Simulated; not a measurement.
# Charge state 0 of B_N in AlN (F-43m), part 2 of 2

Aim: the structure, spin and electronic states of B_N in AlN (F-43m) with charge 0. The model is a cell of 54 host atoms with 1 N taken out and 1 B put in.

Plane-wave PAW DFT, r2SCAN; relaxation and single points of a defect supercell.

So far: Set-up; Geometry, r2SCAN.

### 2. Geometry, r2SCAN (continued)

Level of this step: plane-wave PAW DFT, r2SCAN; relaxation of all atoms of a defect supercell; PAW set soft_1.

Relaxation path:

| step | energy less that of the first step (eV) | largest force component (eV/Å) |
| --- | --- | --- |
| 1 | 0.0000 | 2.3694 |
| 2 | -1.7172 | 1.2155 |
| 3 | -1.9563 | 1.9459 |
| 4 | -2.2508 | 0.2516 |
| 5 | -2.2610 | 0.0464 |
| 6 | -2.2601 | 0.1453 |
| 7 | -2.2623 | 0.0175 |

Relaxation step 6 was tried and not accepted.

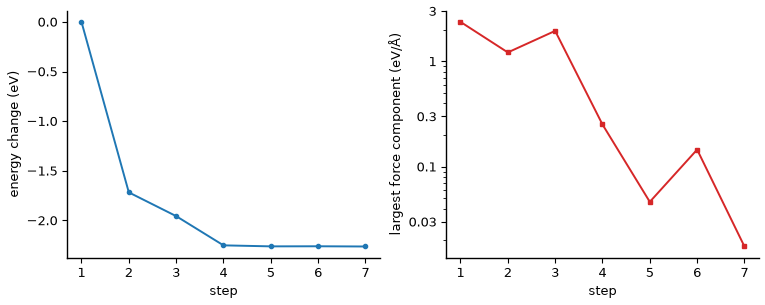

Energy and largest force along the relaxation.

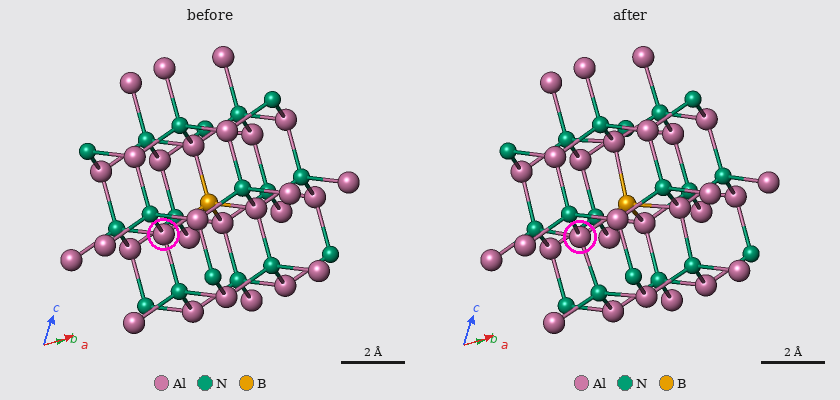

Before and after: the atoms that start within 5 Å of the centre. Al27, which moves most, is ringed if it is among them.

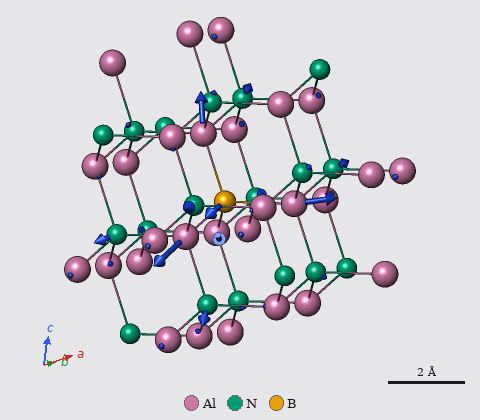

Displacements in the relaxation from the typed sites near the centre, exaggerated; the longest in the cell stands for 0.18 Å.

The atoms that moved most (Å, from the sites as typed, ahead of the random displacement):

| atom | dx | dy | dz | length |
| --- | --- | --- | --- | --- |
| Al27 | -0.104 | -0.102 | -0.099 | 0.176 |
| Al29 | 0.082 | 0.081 | -0.033 | 0.120 |
| Al33 | 0.082 | -0.035 | 0.079 | 0.119 |
| Al45 | -0.036 | 0.080 | 0.078 | 0.117 |
| B28 | -0.053 | -0.055 | -0.057 | 0.095 |
| N26 | -0.046 | -0.046 | -0.005 | 0.065 |
| N22 | -0.045 | -0.006 | -0.045 | 0.064 |
| N10 | -0.007 | -0.045 | -0.045 | 0.064 |

The largest force component ends at 0.0175 eV/Å, within the tolerance of 0.02 eV/Å. The energy fell by 2.26 eV, counted from the randomly displaced start.

Neighbours of B28 at the end:

| atom | distance (Å) |
| --- | --- |
| Al27 | 1.973 |
| Al29 | 2.040 |
| Al33 | 2.040 |
| Al45 | 2.041 |
| N10 | 3.074 |
| N22 | 3.076 |
| N26 | 3.079 |
| N12 | 3.105 |
| N24 | 3.106 |
| N16 | 3.107 |
| N32 | 3.108 |
| N40 | 3.109 |
| N44 | 3.110 |

### 3. Levels and charges at this geometry

The relaxed structure is kept and the sampling changed to a 2×2×2 shifted mesh. This run also reports how far each state near the gap is spread, and the spin density at the nuclei.

The sampling is now a 2×2×2 shifted mesh.

File q0_M2.point/input.yaml:

```yaml
crystal:
  checkpoint: "../q0_M2.relax.run"
  host: checkpoint
basis:
  ecutwfc: 500
  xc_grid: 2
hamiltonian:
  xc: r2scan
  pseudopotentials: { kind: paw, paw: { folder: soft_1 } }
kpoints:
  mp_grid: { grid: [2, 2, 2], shift: [0.5, 0.5, 0.5] }
magnetization:
  spin_polarized: true
  initial_magnetization: 2
  spin_locking: { lock_magnetization: hard }
scf:
  occupations: { method: fermi_dirac, width: 0.01 }
  max_iter: 80
output:
  forces: true
  eigenvalues: true
  charged_corrections:
    epsilon: 4.64
    static_epsilon: 8.51
    defect_position: [0.416667, 0.416667, 0.416667]
  eigenstates: { localisation: true }
  populations: true
  efg: {}
  band_densities: [{ bands: [v1, v1] }, { bands: [c1, c1] }]
  write_density: true
  write_potential: true
  volumetric_format: npy
  elf: true
checkpoint:
  read: "../q0_M2.relax.run"
  write: "../q0_M2.point.run"
  compress: false
  write_wavefunctions: false
  write_every: 100000
```

On the command line:

```sh
dft run input.yaml --threads 4 --pin off --max-ram 7536MiB --backend cpu --events-out ev --progress --plain --runs-dir out
```

Numbers of over 12 decimals in the logs are rounded to 6 here.

Output:

```text
[...]
crystal.checkpoint: the structure is that of <dir>, a `relax` run, at its step 7: its result, under r2scan at a charge of 0 e; 54 atoms read, 0 with a starting moment; crystal.structure_sha256 for this input is
[...]
Crystal: 54 atoms, lattice volume = 563.102 Å³
Basis set: ecut = 500 eV, 14331 PW (Γ), exchange–correlation on 144×144×144 points (8 copies of the dense FFT grid, shifted against one another)
Bands: 162, of which v1, the nominal top of the filled ones, is band 107 counted from 1 (106 counted from 0)
Symmetry: 1 space group operations
[...]
k-points: 4 of 8 (time reversal used)
[...]
Stability of the state it starts from, as read at its close in the collinear treatment: not read, because the mixer in use, unlike msr1, does not test its closes by its own steps (another_mixer); its run was given moments
Starting moments: Σ|m| = 2 μB on 54 of 54 sites; this step starts from the density that it was given
[...]
SCF iter  12: F=-24831.986350 eV  HF=-24831.986350 eV  |F-HF|=1.02e-9  |Δ(HF+E_count)|=   3.90e-9  Δρ=5.18e-7 (↑5.18e-7 ↓5.00e-7)  dr2=3.66e-9  dr2_τ=3.80e-11  dr2_m=4.68e-10  M=2.000 μB ∫|m|=2.140 μB  ethr=2.10e-11  ⟨swp⟩=7.0  Hψ=5413  notcnv=0
SCF 1 converged in 12 iterations: F = -24831.986350 eV  dr2 = 3.66e-9
[...]
this state was not tested for a lower state beside it, because the mixer in use, unlike msr1, does not test its closes by its own steps (another_mixer; see scf.mixing.algorithm and scf.lower_state_search)
SCF converged after 12 iterations
Magnetization: 2.0000 μB (108.0000 up, 106.0000 down)
Absolute magnetization: 2.1457 μB (∫|ρ↑−ρ↓|, with the PAW one-centre terms)
[...]
Per-site moments (μB) at R_I (Å): [(-2.0014127781100163e-5, 0.779956), (0.000467793, 0.778304), (0.00341134, 0.774883), [... 51 left out ...]
Free energy (F): -24831.986350 eV
[...]
Internal energy: -24831.986350 eV  (E = F + TS)
E sigma→0 (E₀):  -24831.986350 eV
Fermi energy:    8.757425 (↑ 9.550130, ↓ 8.757425) eV
[...]
--- Forces (eV/Å), atoms counted from 1 ---
  atom   1  Al     0.03915272     0.04275130     0.03857259
  atom   2  N     -0.02846767    -0.03087599    -0.02628566
  [... 9 atoms left out ...]
  atom  12  N     -0.08190957    -0.00592486     0.00663026
  [... 3 atoms left out ...]
  atom  16  N     -0.07984270     0.00182553    -0.01039618
  [... 7 atoms left out ...]
  atom  24  N     -0.00533320    -0.08457448     0.00658188
  [... 2 atoms left out ...]
  atom  27  Al    -0.00940291     0.00700551     0.02525187
  atom  28  B     -0.03577386    -0.04564515    -0.06624690
  atom  29  Al     0.06395299     0.05528473    -0.03989419
  [... 2 atoms left out ...]
  atom  32  N     -0.00117312     0.00843157    -0.08754786
  atom  33  Al     0.06342179    -0.05434514     0.06028852
  [... 10 atoms left out ...]
  atom  44  N      0.00927625    -0.00312624    -0.08647875
  atom  45  Al    -0.06716881     0.05811723     0.06248130
  [... 9 atoms left out ...]
  max |Σ_I F_I| component: 1.56e-2 eV/Å
--- PAW observables at the nuclei: V_zz in 10²¹ V/m², potentials from the cell's mean, atoms counted from 1 ---
  [... 22 lines on atoms farther from the defect left out ...]
  atom  12  N  V_zz =    -0.279403   η = 0.9937   by run symmetry: allowed
            electrostatic potential = -516.486308 V   contact ρ = 1411.155226 e/Å³   contact ρ_s (e/Å³): all electrons +0.241295, valence +0.304816
  [... 6 lines on atoms farther from the defect left out ...]
  atom  16  N  V_zz =    -0.278395   η = 0.9777   by run symmetry: allowed
[...]
atom  24  N  V_zz =    -0.281304   η = 0.9711   by run symmetry: allowed
[...]
atom  27  Al V_zz =    -2.258472   η = 0.0332   by run symmetry: allowed
[...]
atom  28  B  V_zz =    -2.926364   η = 0.0003   by run symmetry: allowed
[...]
atom  29  Al V_zz =    +1.366069   η = 0.6383   by run symmetry: allowed
[...]
atom  32  N  V_zz =    -0.286569   η = 0.9134   by run symmetry: allowed
[...]
atom  33  Al V_zz =    +1.453938   η = 0.5577   by run symmetry: allowed
[...]
atom  44  N  V_zz =    -0.284311   η = 0.9132   by run symmetry: allowed
[...]
atom  45  Al V_zz =    +1.517562   η = 0.5058   by run symmetry: allowed
[...]
--- Band table (eV; the first three rows and the last of 8) ---
[...]
[... further k-points left out ...]
--- Löwdin populations: 54 sites ---
  site symbol       q [e]    m [muB]
     0     Al      1.8861    -0.0002
     1      N      6.0472     0.0007
  [... 9 atoms left out ...]
    11      N      6.0344     0.0609
  [... 3 atoms left out ...]
    15      N      6.0345     0.0608
  [... 7 atoms left out ...]
    23      N      6.0343     0.0609
  [... 2 atoms left out ...]
    26     Al      2.0019    -0.0283
    27      B      3.9432     1.2640
    28     Al      1.9499     0.0835
  [... 2 atoms left out ...]
    31      N      6.0343     0.0609
    32     Al      1.9484     0.0866
  [... 10 atoms left out ...]
    43      N      6.0345     0.0606
    44     Al      1.9472     0.0891
  [... 9 atoms left out ...]
  spilling = 0.007969 (of n_electrons = 214.000000)
--- Band densities, each state counted as filled ---
  window                                       electrons  max residual (eV)  cut levels
  bands: [v1, v1]                    1.000000 + 1.000000             2.7e-4           0
  bands: [c1, c1]                    1.000000 + 1.000000             2.9e-4           0
```

Elapsed: 2.3 min, on 4 threads of Arm Neoverse V1, shared host; peak memory 2.9 GiB.

Under r2SCAN at a 2×2×2 shifted mesh the largest force component on this structure is 0.09 eV/Å.

States next to the filling edge at the first k-point, on the run's own zero (eigenstates.tsv). The participation number counts the atoms that a state is spread over, of 54; bands count from 0.

| spin | band | energy (eV) | occupation | participation | largest share on | share |
| --- | --- | --- | --- | --- | --- | --- |
| down | 100 | 6.305 | 1.00 | 30.0 | N16 | 0.05 |
| down | 101 | 6.360 | 1.00 | 28.3 | N26 | 0.07 |
| down | 102 | 6.361 | 1.00 | 28.2 | N10 | 0.07 |
| down | 103 | 6.561 | 1.00 | 25.4 | N52 | 0.07 |
| down | 104 | 6.562 | 1.00 | 25.3 | N36 | 0.07 |
| down | 105 | 8.356 | 1.00 | 4.5 | B28 | 0.44 |
| down | 106 | 9.599 | 0.00 | 4.6 | B28 | 0.43 |
| down | 107 | 9.608 | 0.00 | 4.6 | B28 | 0.43 |
| down | 108 | 11.691 | 0.00 | 46.9 | Al27 | 0.04 |
| down | 109 | 11.806 | 0.00 | 49.4 | Al3 | 0.03 |
| down | 110 | 11.808 | 0.00 | 49.4 | Al19 | 0.03 |
| up | 102 | 6.332 | 1.00 | 28.7 | N50 | 0.06 |
| up | 103 | 6.542 | 1.00 | 24.1 | N52 | 0.08 |
| up | 104 | 6.543 | 1.00 | 24.1 | N6 | 0.07 |
| up | 105 | 7.756 | 1.00 | 5.0 | B28 | 0.41 |
| up | 106 | 7.758 | 1.00 | 5.0 | B28 | 0.41 |
| up | 107 | 8.047 | 1.00 | 4.6 | B28 | 0.43 |
| up | 108 | 11.681 | 0.00 | 46.9 | Al27 | 0.04 |
| up | 109 | 11.768 | 0.00 | 49.8 | Al19 | 0.03 |
| up | 110 | 11.769 | 0.00 | 49.8 | Al3 | 0.03 |
| up | 111 | 12.205 | 0.00 | 51.2 | N42 | 0.03 |
| up | 112 | 12.545 | 0.00 | 48.1 | Al29 | 0.04 |

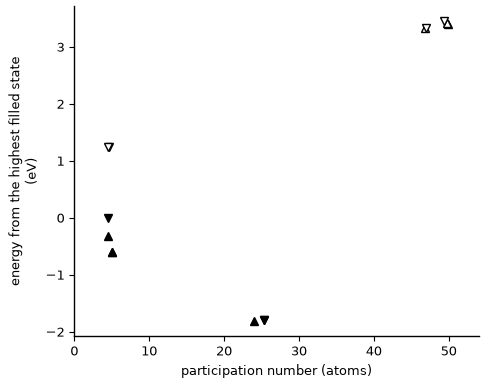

States next to the filling edge at the first k-point: energy against spread. Filled marks are occupied, open marks empty; triangles up and down are the spins.

Under r2SCAN at the first k-point of a 2×2×2 shifted mesh, the highest filled state is spin down, spread over 4 of 54 atoms, and the lowest empty one, 1.24 eV above it, is spin down, spread over 5 of 54 atoms.

Löwdin populations of the atoms near the centre, and their excess over far atoms of the same element, which can also hold differences between inequivalent host sites (the log counts sites from 0):

| atom | distance from the centre (Å) | electrons | excess |
| --- | --- | --- | --- |
| B28 | 0.09 | 3.943 | - |
| Al45 | 2.00 | 1.947 | 0.059 |
| Al33 | 2.01 | 1.948 | 0.060 |
| Al29 | 2.01 | 1.950 | 0.062 |
| Al27 | 2.07 | 2.002 | 0.114 |
| N32 | 3.11 | 6.034 | -0.013 |
| N44 | 3.11 | 6.035 | -0.012 |
| N24 | 3.11 | 6.034 | -0.013 |

The largest moments in the atoms' spheres: B28 0.55, N32 0.05, N24 0.05, N12 0.05, N16 0.05, N44 0.05 μB.

Contact couplings A = (2/3) μ0 ge μB gN μN ρs / (2S h), for each element's most abundant magnetic isotope:

| atom | isotope | distance from the centre (Å) | contact spin density (e/Å³) | A (MHz) |
| --- | --- | --- | --- | --- |
| Al45 | 27Al | 2.00 | 0.947 | 81.8 |
| Al33 | 27Al | 2.01 | 0.916 | 79.1 |
| Al29 | 27Al | 2.01 | 0.879 | 75.9 |
| Al27 | 27Al | 2.07 | -0.418 | -36.1 |
| B28 | 11B | 0.09 | 0.167 | 17.8 |
| Al19 | 27Al | 4.76 | 0.125 | 10.8 |
| Al7 | 27Al | 4.76 | 0.125 | 10.8 |
| Al3 | 27Al | 4.76 | 0.124 | 10.7 |
| N24 | 14N | 3.11 | 0.242 | 5.8 |
| N32 | 14N | 3.11 | 0.242 | 5.8 |

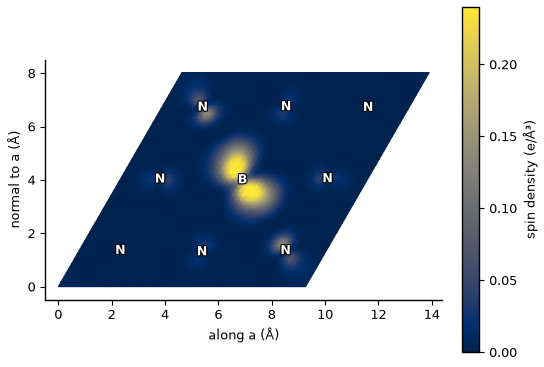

Spin density in the ac plane at fractional y = 0.417, through the centre, with atoms of N and B within 0.45 Å of it.

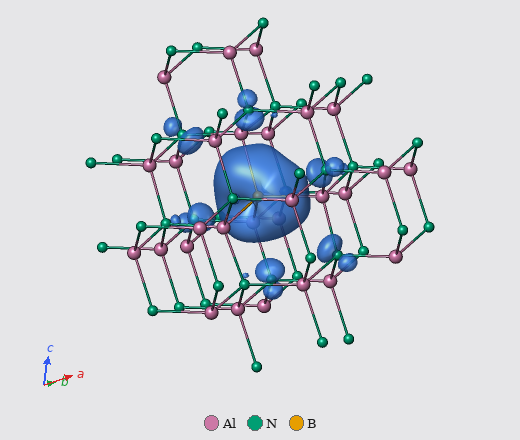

Surface of spin density = 0.033 e/Å³, which holds about 70 % of the integral of its size. Atoms within 5.5 Å of the centre are drawn.

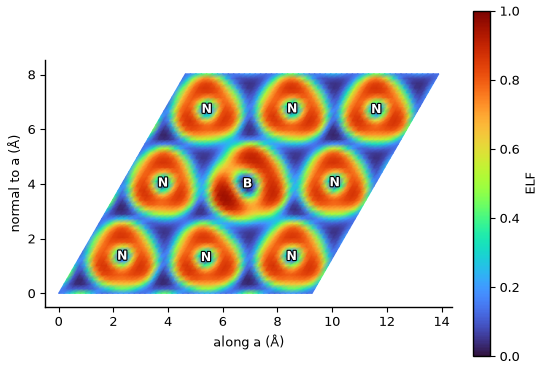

ELF in the ac plane at fractional y = 0.417, through the centre, with atoms of N and B within 0.45 Å of it. It is the smooth field of the valence electrons, not physical close to the nuclei.

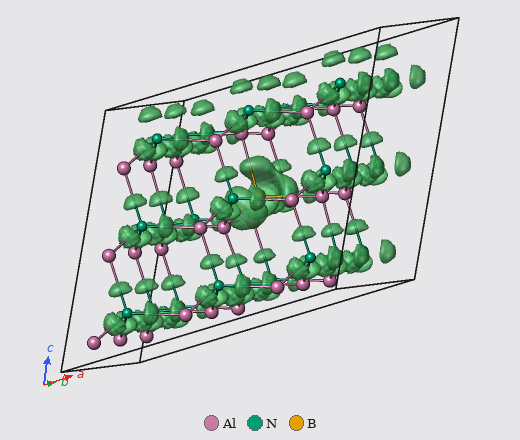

Surface of ELF = 0.85.

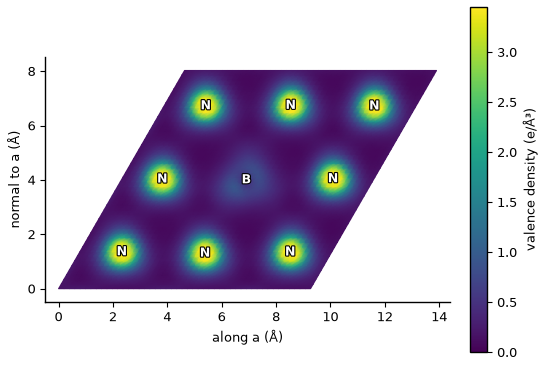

Valence density in the ac plane at fractional y = 0.417, through the centre, with atoms of N and B within 0.45 Å of it. It is the smooth field of the valence electrons, not physical close to the nuclei.

From the caveats of place-levels on the r2SCAN run of this state at a 2×2×2 shifted mesh, each cut to its opening words:

- charge 0 (2 μB): its alignment with the host at atomic sites is doubtful: the mean over the far sites moves by +0.0762 eV from their farther parts to their nearer, more than [...]
- charge 0 (2 μB): flagged: stability check not made

### 4. What came out

| Quantity | Value |
| --- | --- |
| charge | 0 |
| total moment | 2.00 μB, locked in the input |
| energy gained in the first finished relaxation of this state as set up | 2.26 eV, from the randomly displaced start |
| largest displacement from the ideal sites | 0.18 Å |
| neighbours of B28 | Al 1.97, Al 2.04, Al 2.04, Al 2.04, N 3.07, N 3.08, N 3.08, N 3.11, N 3.11, N 3.11, N 3.11, N 3.11, N 3.11 Å |
| move of B28 off its site | 0.10 Å |
| highest filled state at the first k-point | spin down, spread over 4 of 54 atoms |
| lowest empty state at the first k-point | 1.24 eV above it, spin down, spread over 5 of 54 atoms |
| largest contact hyperfine coupling | 82 MHz (27Al, Al45) |

In words: At charge 0 the cell relaxes by 2.26 eV from its start (a figure that depends in part on that start) in its first finished relaxation; after the last one (r2SCAN) atoms stand up to 0.18 Å from the ideal sites; at the first k-point the highest filled state is spread over 4 of 54 atoms and the lowest empty one lies 1.24 eV above it. place-levels (r2SCAN) holds charge 0 at 2 μB (lowest) and 0 μB (0.66 eV over the lowest), and puts (+1/0) at 1.66 eV and (0/−1) at 2.49 eV above the valence top, with a gap of 3.92 eV. The energy fell by 2.262 eV from the randomly displaced start; against the sites as typed, Al27 ends farthest off, by 0.18 Å. Keep in mind: r2SCAN makes the gap too small and tends to spread out bound carriers.

[Logs are printed without paths, hosts, clocks, repeated set-up lines and the standing remarks that a program may print on its own settings, such as how far it seeks lower states.]

[Hosts, paths, dates, database ids (printed as entryN), source tags and the programs' standing remarks are cut or masked in the printed files.]

[A defect's name tells the site on which it was built; relaxed atoms can leave that site.]

[For some hosts the program warned that the k-mesh of the response run may be too coarse for force constants and the static dielectric constant; such warnings are not shown here.]
